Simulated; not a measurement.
**C2H4AlN: trial inputs and their diagnosis**

3 inputs were typed for C2H4AlN. Each is run as it stands; the log then has to tell whether the result can be used.

Method: the settings change from run to run; program: unnamed code, Gaussian basis.

1 further run of the same task is left out (it didn't finish).

## (1) The geometry

An earlier PBE0-D4 in a triple-zeta def2 set relaxation fixed the geometry.

8 atoms, charge 0, spin multiplicity 1.

Atoms are counted from 1 here; the program's logs count them from 0.

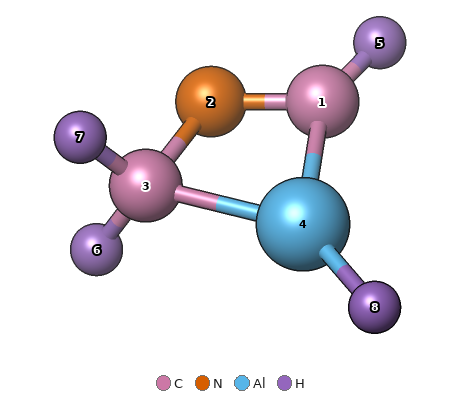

The geometry (carbon pink, nitrogen orange, aluminium blue, hydrogen purple); atoms are numbered from 1 in the order of the file.

## (2) Input 1

Contents of in.yaml:

```yaml
crystal:
  periodic: [false, false, false]
  atoms:
    - {symbol: C, position_ang: [-0.762043, 0.325395, -0.328396]}
    - {symbol: N, position_ang: [-0.061135, 0.819498, -0.036134]}
    - {symbol: C, position_ang: [0.575478, 0.162783, 0.256764]}
    - {symbol: Al, position_ang: [-0.169987, -0.714039, -0.081697]}
    - {symbol: H, position_ang: [-1.344413, 0.789224, -0.564899]}
    - {symbol: H, position_ang: [0.820866, 0.249762, 1.038808]}
    - {symbol: H, position_ang: [1.134202, 0.285835, -0.081602]}
    - {symbol: H, position_ang: [-0.330039, -1.658813, -0.122200]}
basis:
  gaussian: {orbitals: pcseg-2}
hamiltonian: {xc: {name: PBE}, pseudopotentials: {relativity: none}}
```

Command:

```sh
dft run in.yaml --threads 2 --pin off --events-out ev --progress --plain --max-ram 4352MiB
```

Output:

```text
Functional definition: PBE
  name "PBE"
  cite "Perdew, Burke & Ernzerhof, Phys. Rev. Lett. 77, 3865 (1996) doi:10.1103/PhysRevLett.77.3865"
  parent pbe
  parameter kappa = 0.804
  parameter beta = 0.06672455060314922
  exchange = pbe_x(kappa = kappa, mu = beta*pi^2/3)
  correlation = pbe_c(beta = beta)
940 factors; their error is unknown
mean field evaluation 1: about -10095.4995 eV, gradient 1.7e2 eV
mean field evaluation 2: about -9804.7362 eV, gradient 3.5e2 eV
mean field evaluation 4: about -10140.6153 eV, gradient 4.2e1 eV
mean field evaluation 8: about -10143.6872 eV, gradient 1.2e-1 eV
mean field evaluation 16: about -10143.6479 eV, gradient 1.2e-4 eV
mean field -10143.64793205 eV, -372.7721858915 hartree, gradient 2.3e-5 eV, S^2 0.000000; 1 other end points of the search recorded, 0 dependent functions left out
reference -10143.64797725 eV, -372.7721875525 hartree; 18, 18 occupied and 162, 162 virtual orbitals, 940 factors
Total energy: -10143.64797725 eV, -372.7721875525 hartree
```

Run time: 3.1 s. Hardware: 2 threads of Arm Neoverse V1, shared host; peak memory 0.36 GiB.

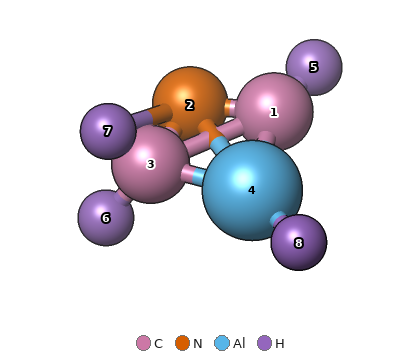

The geometry of this input.

What is wrong: It ended without an error, which proves nothing about the input. The geometry is squeezed well below its size. The shortest distance is 0.66 Å (C3–H7), against 1.09 Å in the relaxed molecule. Its energy is no property of the relaxed molecule. Fix: use the relaxed coordinates.

## (3) Input 2

Contents of in.yaml:

```yaml
crystal:
  periodic: [false, false, false]
  atoms:
    - {symbol: C, position_ang: [-1.088633, 0.542326, -0.547326]}
    - {symbol: N, position_ang: [-0.087335, 1.170711, -0.051620]}
    - {symbol: C, position_ang: [0.959130, 0.232547, 0.427940]}
    - {symbol: Al, position_ang: [-0.283312, -1.190065, -0.136162]}
    - {symbol: H, position_ang: [-1.920589, 1.127463, -0.941498]}
    - {symbol: H, position_ang: [1.172666, 0.416270, 1.484012]}
    - {symbol: H, position_ang: [1.890337, 0.408336, -0.116574]}
    - {symbol: H, position_ang: [-0.550064, -2.764688, -0.174571]}
basis:
  gaussian: {orbitals: def2-TZVPD}
magnetization: {spin_polarized: true, initial_magnetization: 8}
hamiltonian: {xc: {name: r2SCAN50}, dispersion: d3bjatm}
scf: {lower_state_search: full}
output: {forces: true}
```

Same command.

Output (excerpt; [...] marks lines left out):

```text
Functional definition: r2SCAN50
  name "r2SCAN50"
  cite "Bursch, Neugebauer, Ehlert & Grimme, J. Chem. Phys. 156, 134105 (2022) doi:10.1063/5.0086040"
  cite "Furness, Kaplan, Ning, Perdew & Sun, J. Phys. Chem. Lett. 11, 8208 (2020) doi:10.1021/acs.jpclett.0c02405"
  cite "Furness, Kaplan, Ning, Perdew & Sun, J. Phys. Chem. Lett. 11, 9248 (2020) doi:10.1021/acs.jpclett.0c03077"
  parent r2scan
[...]
1165 factors; their error is unknown
[...]
mean field -10201.91396820 eV, -374.9134232256 hartree, gradient 3.6e-5 eV, S^2 20.022710; 10 other end points of the search recorded, 0 dependent functions left out
[...]
reference -10201.91398335 eV, -374.9134237825 hartree; 22, 14 occupied and 168, 176 virtual orbitals, 1165 factors
Total energy: -10201.96404003 eV, -374.9152633317 hartree
Atom 0 at    -1.088633     0.542326    -0.547326 Å, force    -8.992097     1.918846    -4.530870 eV/Å
Atom 1 at    -0.087335     1.170711    -0.051620 Å, force     9.315836     2.302004     4.549863 eV/Å
Atom 2 at     0.959130     0.232547     0.427940 Å, force     1.330192     6.796322     0.593043 eV/Å
Atom 3 at    -0.283312    -1.190065    -0.136162 Å, force    -0.225139    -4.078946    -0.090150 eV/Å
Atom 4 at    -1.920589     1.127463    -0.941498 Å, force    -0.144302    -1.196768    -0.078698 eV/Å
Atom 5 at     1.172666     0.416270     1.484012 Å, force    -0.494264    -0.731553     0.168417 eV/Å
Atom 6 at     1.890337     0.408336    -0.116574 Å, force    -0.141573    -0.658406    -0.508841 eV/Å
Atom 7 at    -0.550064    -2.764688    -0.174571 Å, force    -0.648653    -4.351500    -0.102764 eV/Å
Dipole moment:     0.176718     1.215405     0.058732 e Å
```

Run time: 87 s. Hardware: 2 threads of Arm Neoverse V1, shared host; peak memory 0.61 GiB.

**Diagnosis.** The run converged, but a converged run isn't a right one. The spin is set far too high for this molecule. It asks for 8 unpaired electrons; the ground state has 0. Its energy belongs to an excited spin state, not the ground state. Fix: set initial_magnetization back to that of the ground state.

## (4) Input 3

Contents of in.yaml:

```yaml
crystal:
  periodic: [false, false, false]
  atoms:
    - {symbol: C, position_ang: [-1.088633, 0.542326, -0.547326]}
    - {symbol: N, position_ang: [-0.087335, 1.170711, -0.051620]}
    - {symbol: C, position_ang: [0.959130, 0.232547, 0.427940]}
    - {symbol: Al, position_ang: [-0.283312, -1.190065, -0.136162]}
    - {symbol: H, position_ang: [-1.920589, 1.127463, -0.941498]}
    - {symbol: H, position_ang: [1.172666, 0.416270, 1.484012]}
    - {symbol: H, position_ang: [1.890337, 0.408336, -0.116574]}
    - {symbol: H, position_ang: [-0.550064, -2.764688, -0.174571]}
basis:
  gaussian: {orbitals: cc-pVDZ, fitting: {mean_field: def2-universal-jkfit}}
total_charge: 4
hamiltonian: {xc: {name: HSE06}}
accuracy: high
scf: {lower_state_search: off}
output: {forces: true}
```

The command is unchanged.

Output (excerpt; [...] marks lines left out):

```text
Functional definition: HSE06
  name "HSE06"
  cite "Heyd, Scuseria & Ernzerhof, J. Chem. Phys. 118, 8207 (2003) doi:10.1063/1.1564060"
  cite "Krukau, Vydrov, Izmaylov & Scuseria, J. Chem. Phys. 125, 224106 (2006) doi:10.1063/1.2404663"
  cite "Heyd & Scuseria, J. Chem. Phys. 120, 7274 (2004) doi:10.1063/1.1668634"
  cite "Ernzerhof & Perdew, J. Chem. Phys. 109, 3313 (1998) doi:10.1063/1.476928"
  cite "Perdew, Burke & Ernzerhof, Phys. Rev. Lett. 77, 3865 (1996) doi:10.1103/PhysRevLett.77.3865"
  parent pbe
[...]
  # The whole range is PBE's own exchange, as in plane waves. The composition of these papers is wPBEh.
[...]
427 factors; integrals over basis functions are off by at most 3.7e-1 eV
427 factors; integrals over basis functions are off by at most 2.3e-10 eV
[...]
Total energy: -10136.78598194 eV, -372.5200138761 hartree
Atom 0 at    -1.088633     0.542326    -0.547326 Å, force     5.394368    10.558989     2.639658 eV/Å
Atom 1 at    -0.087335     1.170711    -0.051620 Å, force    -5.281895    -5.848555    -2.630535 eV/Å
Atom 2 at     0.959130     0.232547     0.427940 Å, force     3.697464     6.215030     1.675405 eV/Å
Atom 3 at    -0.283312    -1.190065    -0.136162 Å, force    -0.253882    -5.165349    -0.184772 eV/Å
Atom 4 at    -1.920589     1.127463    -0.941498 Å, force    -4.522579     0.538417    -2.180967 eV/Å
Atom 5 at     1.172666     0.416270     1.484012 Å, force    -0.688088    -1.151079     3.151042 eV/Å
Atom 6 at     1.890337     0.408336    -0.116574 Å, force     1.904491    -1.188707    -2.566101 eV/Å
Atom 7 at    -0.550064    -2.764688    -0.174571 Å, force    -0.249879    -3.958746     0.096270 eV/Å
Dipole moment:    -0.205888    -0.912770    -0.091456 e Å
Checks for a lower state left out: stability, starts, cluster_reference, orbital_swaps, neighbouring_geometries, increment
```

Run time: 2.4 s. Hardware: 2 threads of Arm Neoverse V1, shared host; peak memory 0.36 GiB.

**Diagnosis.** It ended without an error, which proves nothing about the input. The charge is far from anything that the molecule holds. It asks for charge +4; the species has 0. Its energy belongs to another ion. Fix: type the charge that the molecule really has.

## (5) Summary

| input | level | ended | cause | time |
| --- | --- | --- | --- | --- |
| 1 | PBE/pcseg-2 | converged | the geometry is squeezed well below its size | 3.1 s |
| 2 | r2SCAN50/def2-TZVPD | converged | the spin is set far too high for this molecule | 87 s |
| 3 | HSE06/cc-pVDZ | converged | the charge is far from anything that the molecule holds | 2.4 s |

In words: 3 converged. The dangerous case is the input that converges on a wrong geometry, charge, spin, basis or grid: often only a look at the input shows it.
